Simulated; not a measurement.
# Br_F in YF3 (Pnma), charge +1, part 2 of 2

How does the lattice of YF3 (Pnma) respond to Br_F at charge +1, and which states lie at the filling edge? The model is a cell of 64 host atoms with 1 F taken out and 1 Br put in.

Plane-wave PAW DFT, PBEsol and r2SCAN; relaxation and single points of a defect supercell at fixed charge in a uniform background.

So far: The structure; Relaxation, PBEsol.

### Step 3. Single point on the relaxed structure

Level of this step: plane-wave PAW DFT, PBEsol; single point of a charged defect supercell on the structure relaxed with PBEsol.

The relaxed structure is kept and the sampling changed to a 2×2×2 shifted mesh. This run also reports how far each state near the gap is spread, and the spin density at the nuclei.

The sampling is now a 2×2×2 shifted mesh.

Contents of qp1_M1.point/input.yaml:

```yaml
crystal:
  checkpoint: "../qp1_M1.relax.run"
  host: checkpoint
total_charge: 1
basis:
  ecutwfc: 420
  xc_grid: 2
hamiltonian:
  xc: pbesol
kpoints:
  mp_grid: { grid: [2, 2, 2], shift: [0.5, 0.5, 0.5] }
magnetization:
  spin_polarized: true
  initial_magnetization: 1
  spin_locking: { lock_magnetization: hard }
scf:
  occupations: { method: fermi_dirac, width: 0.01 }
  max_iter: 80
output:
  forces: true
  eigenvalues: true
  charged_corrections:
    epsilon: [2.82, 2.74, 2.68]
    static_epsilon: [10.04, 9.91, 15.72]
    defect_position: [0.614101, 0.449042, 0.689005]
  eigenstates: { localisation: true }
  populations: true
  efg: {}
checkpoint:
  read: "../qp1_M1.relax.run"
  write: "../qp1_M1.point.run"
  compress: false
  write_wavefunctions: false
  write_every: 100000
```

On the command line:

```bash
> dft run input.yaml --threads 4 --pin off --max-ram 7536MiB --backend cpu --events-out ev --progress --plain --runs-dir out
```

Numbers of over 12 decimals in the logs are rounded to 6 here.

The program printed:

```text
[...]
crystal.checkpoint: the structure is that of <dir>, a `relax` run, at its step 7: its result, under pbesol at a charge of 1 e; 64 atoms read, 0 with a starting moment; crystal.structure_sha256 for this input is
Y: output.efg is read without spin–orbit coupling, which moves field gradients at and beside such atoms by some per cent and up to a factor of two; PAW files take it under magnetization.noncollinear and magnetization.spin_orbit
[...]
Crystal: 64 atoms, lattice volume = 756.720 Å³
Basis set: ecut = 420 eV, 14795 PW (Γ), exchange–correlation on 128×128×120 points (8 copies of the dense FFT grid, shifted against one another)
Bands: 320, of which v1, the nominal top of the filled ones, is band 256 counted from 1 (255 counted from 0)
Symmetry: 1 space group operations
[...]
k-points: 4 of 8 (time reversal used)
[...]
Stability of the state it starts from, as read at its close in the collinear treatment: not read negative (Ritz values of 1 − χ₀K, real part plus size of imaginary part, from 1.1 to 1.4, by its mixing steps under no symmetry); [...]
Starting moments: Σ|m| = 1 μB on 64 of 64 sites; this step starts from the density that it was given
[...]
iter 1 solved again at ethr=4.22e-8 eV; its pass at ethr=3.10e-3 eV (dr2=2.15e-4 eV) is discarded
[...]
SCF iter   6: F=-101214.782548 eV  HF=-101214.782548 eV  |F-HF|=9.75e-10  |Δ(HF+E_count)|=   2.69e-9  Δρ=4.39e-7 (↑3.67e-7 ↓4.39e-7)  dr2=3.29e-9  dr2_m=2.25e-10  M=1.000 μB ∫|m|=1.094 μB  ethr=1.01e-11  ⟨swp⟩=3.2  Hψ=5969  notcnv=0
SCF 1 converged in 6 iterations: F = -101214.782548 eV  dr2 = 3.29e-9
[...]
SCF converged after 6 iterations
[...]
Magnetization: 1.0000 μB (256.0000 up, 255.0000 down)
Absolute magnetization: 1.0830 μB (∫|ρ↑−ρ↓|, with the PAW one-centre terms)
[...]
Per-site moments (μB) at R_I (Å): [(0.000149085, 0.923091), (-6.590349283430343e-5, 0.934227), (-3.426618773491866e-6, 0.925741), [... 61 left out ...]
Free energy (F): -101214.782548 eV
[...]
Internal energy: -101214.782548 eV  (E = F + TS)
E sigma→0 (E₀):  -101214.782548 eV
Fermi energy:    7.149170 (↑ 10.065965, ↓ 7.144242) eV
[...]
--- Forces (eV/Å), atoms counted from 1 ---
  atom   1  Y      0.00074623     0.00165777     0.00174020
  atom   2  Y      0.00089251    -0.00666030     0.00275607
  [... 19 atoms left out ...]
  atom  22  F     -0.00140363     0.00221410    -0.00568067
  [... 5 atoms left out ...]
  atom  28  F      0.00026841     0.00227875    -0.00070339
  [... 7 atoms left out ...]
  atom  36  Y      0.00126571     0.00508131    -0.00525617
  atom  37  Y      0.00769892    -0.00233657    -0.00336066
  [... 2 atoms left out ...]
  atom  40  Y     -0.01030038    -0.00079502    -0.00018345
  [... 1 atom left out ...]
  atom  42  F      0.00074478    -0.00026397     0.00158474
  [... 4 atoms left out ...]
  atom  47  F      0.00485518     0.00458567    -0.00378700
  [... 3 atoms left out ...]
  atom  51  F     -0.00491194    -0.00269608    -0.00361258
  [... 6 atoms left out ...]
  atom  58  Br    -0.00863867    -0.00006390    -0.00431070
  [... 1 atom left out ...]
  atom  60  F      0.00514115    -0.00425846     0.01214511
  [... 4 atoms left out ...]
  max |Σ_I F_I| component: 1.18e-5 eV/Å
--- PAW observables at the nuclei: V_zz in 10²¹ V/m², potentials from the cell's mean, atoms counted from 1 ---
  [... 42 lines on atoms farther from the defect left out ...]
  atom  22  F  V_zz =    -4.809004   η = 0.5463   by run symmetry: allowed
            electrostatic potential = -740.281569 V   contact ρ = 3109.424221 e/Å³   contact ρ_s (e/Å³): all electrons +0.095601, valence +0.164485
  [... 10 lines on atoms farther from the defect left out ...]
  atom  28  F  V_zz =    +3.462493   η = 0.7686   by run symmetry: allowed
[...]
atom  36  Y  V_zz =    +7.875371   η = 0.7232   by run symmetry: allowed
[...]
atom  37  Y  V_zz =    +4.524138   η = 0.6221   by run symmetry: allowed
[...]
atom  40  Y  V_zz =    +8.732126   η = 0.3961   by run symmetry: allowed
[...]
atom  42  F  V_zz =    -5.088546   η = 0.2692   by run symmetry: allowed
[...]
atom  47  F  V_zz =    -5.374634   η = 0.6815   by run symmetry: allowed
[...]
atom  51  F  V_zz =    -3.984172   η = 0.9944   by run symmetry: allowed
[...]
atom  58  Br V_zz =   +66.019846   η = 0.1501   by run symmetry: allowed
[...]
atom  60  F  V_zz =    -4.534608   η = 0.3073   by run symmetry: allowed
[...]
F Makov-Payne    = n/a  (the rows are of the electrons' constant alone; dft place-levels tells what screens the charge)
[...]
--- Band table (eV; the first three rows and the last of 8) ---
[...]
[... further k-points left out ...]
--- Löwdin populations: 64 sites ---
  site symbol       q [e]    m [muB]
     0      Y      9.6180     0.0002
     1      Y      9.6022    -0.0005
  [... 19 atoms left out ...]
    21      F      7.4368     0.0339
  [... 5 atoms left out ...]
    27      F      7.4115     0.0723
  [... 7 atoms left out ...]
    35      Y      9.6941    -0.0021
    36      Y      9.7789    -0.0066
  [... 2 atoms left out ...]
    39      Y      9.7570    -0.0029
  [... 1 atom left out ...]
    41      F      7.4452     0.0048
  [... 4 atoms left out ...]
    46      F      7.4481     0.0020
  [... 3 atoms left out ...]
    50      F      7.4497     0.0508
  [... 6 atoms left out ...]
    57     Br      6.5085     0.6437
  [... 1 atom left out ...]
    59      F      7.4116     0.1038
  [... 4 atoms left out ...]
  spilling = 0.002728 (of n_electrons = 511.000000)
```

The job ended after 2.5 min (4 threads of Arm Neoverse V2, shared host; peak memory 4.8 GiB).

Under PBEsol at a 2×2×2 shifted mesh the largest force component on this structure is 0.01 eV/Å.

From eigenstates.tsv, first k-point; energies on the run's zero. The participation number counts the atoms that a state is spread over, of 64; bands count from 0.

| spin | band | energy (eV) | occupation | participation | largest share on | share |
| --- | --- | --- | --- | --- | --- | --- |
| down | 249 | 5.736 | 1.00 | 26.6 | F24 | 0.09 |
| down | 250 | 5.755 | 1.00 | 23.4 | F14 | 0.10 |
| down | 251 | 5.785 | 1.00 | 15.6 | F23 | 0.18 |
| down | 252 | 5.830 | 1.00 | 13.4 | F52 | 0.14 |
| down | 253 | 6.337 | 1.00 | 5.6 | Br58 | 0.38 |
| down | 254 | 6.736 | 1.00 | 3.7 | Br58 | 0.48 |
| down | 255 | 7.546 | 0.00 | 2.9 | Br58 | 0.56 |
| down | 256 | 13.404 | 0.00 | 4.3 | Y40 | 0.47 |
| down | 257 | 13.497 | 0.00 | 8.1 | Y37 | 0.27 |
| down | 258 | 13.698 | 0.00 | 7.7 | Y36 | 0.34 |
| down | 259 | 13.839 | 0.00 | 22.3 | Y37 | 0.10 |
| up | 250 | 5.744 | 1.00 | 24.9 | F14 | 0.08 |
| up | 251 | 5.777 | 1.00 | 13.8 | F23 | 0.19 |
| up | 252 | 5.823 | 1.00 | 12.8 | F52 | 0.13 |
| up | 253 | 6.168 | 1.00 | 6.2 | Br58 | 0.36 |
| up | 254 | 6.565 | 1.00 | 3.9 | Br58 | 0.45 |
| up | 255 | 6.741 | 1.00 | 3.7 | Br58 | 0.49 |
| up | 256 | 13.387 | 0.00 | 4.4 | Y40 | 0.46 |
| up | 257 | 13.474 | 0.00 | 7.9 | Y37 | 0.26 |
| up | 258 | 13.680 | 0.00 | 7.1 | Y36 | 0.35 |
| up | 259 | 13.831 | 0.00 | 22.6 | Y37 | 0.10 |
| up | 260 | 13.867 | 0.00 | 12.5 | Y36 | 0.23 |

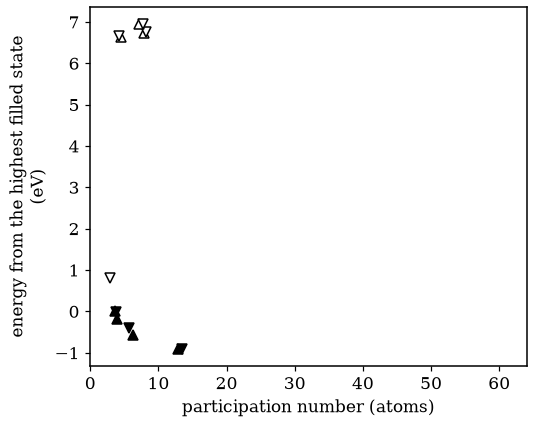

States next to the filling edge at the first k-point: energy against spread. Filled marks are occupied, open marks empty; triangles up and down are the spins.

Under PBEsol at the first k-point of a 2×2×2 shifted mesh, the highest filled state is spin up, spread over 4 of 64 atoms, and the lowest empty one, 0.80 eV above it, is spin down, spread over 3 of 64 atoms.

Valence electrons by atom (Löwdin), nearest atoms first, with the excess over far atoms of the same element, which can also hold differences between inequivalent host sites (the log counts sites from 0):

| atom | distance from the centre (Å) | electrons | excess |
| --- | --- | --- | --- |
| Br58 | 0.38 | 6.508 | - |
| Y36 | 2.44 | 9.694 | 0.070 |
| F47 | 2.54 | 7.448 | 0.026 |
| F22 | 2.57 | 7.437 | 0.015 |
| F42 | 2.59 | 7.445 | 0.023 |
| F60 | 2.65 | 7.412 | -0.010 |
| Y40 | 2.66 | 9.757 | 0.133 |
| F28 | 2.67 | 7.411 | -0.011 |

The largest moments in the atoms' spheres: Br58 0.45, F60 0.10, F28 0.07, F50 0.06, F51 0.05, F22 0.03 μB.

Isotropic hyperfine couplings from the contact spin densities (Fermi contact term with core polarisation, no dipolar part), the largest:

| atom | isotope | distance from the centre (Å) | contact spin density (e/Å³) | A (MHz) |
| --- | --- | --- | --- | --- |
| F60 | 19F | 2.65 | 0.311 | 193.9 |
| F28 | 19F | 2.67 | 0.195 | 121.3 |
| F50 | 19F | 2.82 | 0.181 | 112.8 |
| F51 | 19F | 2.70 | 0.120 | 74.7 |
| F22 | 19F | 2.57 | 0.0956 | 59.6 |
| Br58 | 79Br | 0.38 | 0.172 | 28.6 |
| F54 | 19F | 2.80 | 0.0412 | 25.7 |
| F24 | 19F | 5.14 | 0.0151 | 9.4 |
| F56 | 19F | 3.08 | -0.00971 | -6.1 |
| F47 | 19F | 2.54 | -0.00809 | -5.0 |

### Step 4. Single point on the relaxed structure, r2SCAN

r2SCAN on the same structure is run to see how far the result rests on the functional, though not on the errors that semilocal functionals share; the sampling changes too, to one point at (¼, ¼, ¼), so differences hold both changes.

The sampling is now one point at (¼, ¼, ¼).

Contents of qp1_M1.r2scan/input.yaml:

```yaml
crystal:
  checkpoint: "../qp1_M1.relax.run"
  host: checkpoint
total_charge: 1
basis:
  ecutwfc: 500
  xc_grid: 2
hamiltonian:
  xc: r2scan
kpoints:
  mp_grid: { grid: [1, 1, 1], shift: [0.25, 0.25, 0.25] }
magnetization:
  spin_polarized: true
  initial_magnetization: 1
  spin_locking: { lock_magnetization: hard }
scf:
  occupations: { method: fermi_dirac, width: 0.01 }
  max_iter: 80
output:
  forces: true
  eigenvalues: true
  charged_corrections:
    epsilon: [2.82, 2.74, 2.68]
    static_epsilon: [10.04, 9.91, 15.72]
    defect_position: [0.614101, 0.449042, 0.689005]
checkpoint:
  write: "../qp1_M1.r2scan.run"
  compress: false
  write_wavefunctions: false
  write_every: 100000
```

The program printed:

```text
[...]
Warning: This run holds its total moment fixed (magnetization.spin_locking.lock_magnetization: hard) and mixes its density by anderson or broyden (scf.mixing.algorithm, typed or taken by auto). [...]
[...]
Crystal: 64 atoms, lattice volume = 756.720 Å³
Basis set: ecut = 500 eV, 19153 PW (Γ), exchange–correlation on 144×144×128 points (8 copies of the dense FFT grid, shifted against one another)
Bands: 320, of which v1, the nominal top of the filled ones, is band 256 counted from 1 (255 counted from 0)
Symmetry: 1 space group operations
[...]
k-points: 1
[...]
Starting moments: Σ|m| = 1 μB on 1 of 64 sites
[...]
--- Forces (eV/Å), atoms counted from 1 ---
  atom   1  Y      0.01224892    -0.02433611    -0.00834013
  atom   2  Y     -0.01655478     0.01425801    -0.00996513
  [... 19 atoms left out ...]
  atom  22  F     -0.05985482    -0.00311364     0.02202550
  [... 5 atoms left out ...]
  atom  28  F     -0.01648925     0.04885830    -0.01551138
  [... 7 atoms left out ...]
  atom  36  Y     -0.03730547     0.01944261    -0.00004717
  atom  37  Y      0.03692546    -0.05839430    -0.00626884
  [... 2 atoms left out ...]
  atom  40  Y      0.00202056     0.02822471    -0.05568573
  [... 1 atom left out ...]
  atom  42  F      0.03866159     0.01415063     0.00085717
  [... 4 atoms left out ...]
  atom  47  F     -0.02368919     0.05410738    -0.03381503
  [... 3 atoms left out ...]
  atom  51  F      0.02701126    -0.02792010    -0.00115429
  [... 6 atoms left out ...]
  atom  58  Br     0.02447829    -0.02732902     0.00125643
  [... 1 atom left out ...]
  atom  60  F     -0.02787165     0.00146291     0.03733320
  [... 4 atoms left out ...]
  max |Σ_I F_I| component: 5.10e-3 eV/Å
[...]
--- Band table (eV) ---
[...]
[key lines of the parts left out:]
SCF converged after 15 iterations
Magnetization: 1.0000 μB (256.0000 up, 255.0000 down)
Free energy (F): -102759.058854 eV
Fermi energy:    6.958340 (↑ 9.951023, ↓ 6.958340) eV
```

It took 96 s on 4 threads; peak memory 3.3 GiB; 6.3 min of CPU time.

Under r2SCAN at one point at (¼, ¼, ¼) the largest force component on this structure is 0.06 eV/Å. Filled and empty levels lie 1.28 eV apart, against 0.81 eV under PBEsol at the same k-points.

The largest moments in the atoms' spheres: Br58 0.50, F60 0.10, F28 0.07, F50 0.06, F51 0.04, F22 0.03 μB.

From the caveats of place-levels on the PBEsol run of this state at a 2×2×2 shifted mesh, each cut to its opening words:

- charge +1 (1 μB): its displacements don't fall off away from the defect: farther atoms stand 0.059 Å off the host's places

### Step 5. What came out

```json
{"charge": "+1", "total moment": "1.00 μB, locked in the input", "energy gained in the first finished relaxation of this state as set up": "4.56 eV, from the randomly displaced start", "largest displacement from the ideal sites (PBEsol)": "0.45 Å", "neighbours of Br58 (PBEsol)": "F 2.46, F 2.53, F 2.63, Y 2.63, Y 2.63, F 2.74, F 2.75, F 2.76, F 2.78 Å", "correction by place-levels, image charge and alignment (PBEsol)": "0.44 eV", "move of Br58 off its site": "0.37 Å", "highest filled state at the first k-point": "spin up, spread over 4 of 64 atoms", "lowest empty state at the first k-point": "0.80 eV above it, spin down, spread over 3 of 64 atoms", "largest moment in an atom's sphere": "0.50 μB on Br58", "largest contact hyperfine coupling": "194 MHz (19F, F60)"}
```

What this shows: At charge +1 the cell relaxes by 4.56 eV from its start (a figure that depends in part on that start) in its first finished relaxation; after the last one (PBEsol) atoms stand up to 0.45 Å from the ideal sites; at the first k-point the highest filled state is spread over 4 of 64 atoms and the lowest empty one lies 0.80 eV above it. place-levels (PBEsol) holds charge +1 at 1 μB, and puts (+1/0) at 1.38 eV above the valence top, with a gap of 7.89 eV. The energy fell by 4.555 eV from the randomly displaced start; against the sites as typed, Y37 ends farthest off, by 0.45 Å, once the mean shift is taken out. Against a neutral run at the same places, place-levels reads the difference in charge as narrow (1.33 Å where it is widest against the cell, wide from 1.51 Å); the carrier so read can be that of either run. Limits: the images are only 8.7 Å apart; PBEsol makes the gap too small and tends to spread out bound carriers.

[Logs are printed without paths, hosts, clocks, repeated set-up lines and the standing remarks that a program may print on its own settings, such as how far it seeks lower states.]

[Hosts, paths, dates, database ids (printed as entryN), source tags and the programs' standing remarks are cut or masked in the printed files.]

[A defect's name tells the site on which it was built; relaxed atoms can leave that site.]

[For some hosts the program warned that the k-mesh of the response run may be too coarse for force constants and the static dielectric constant; such warnings are not shown here.]
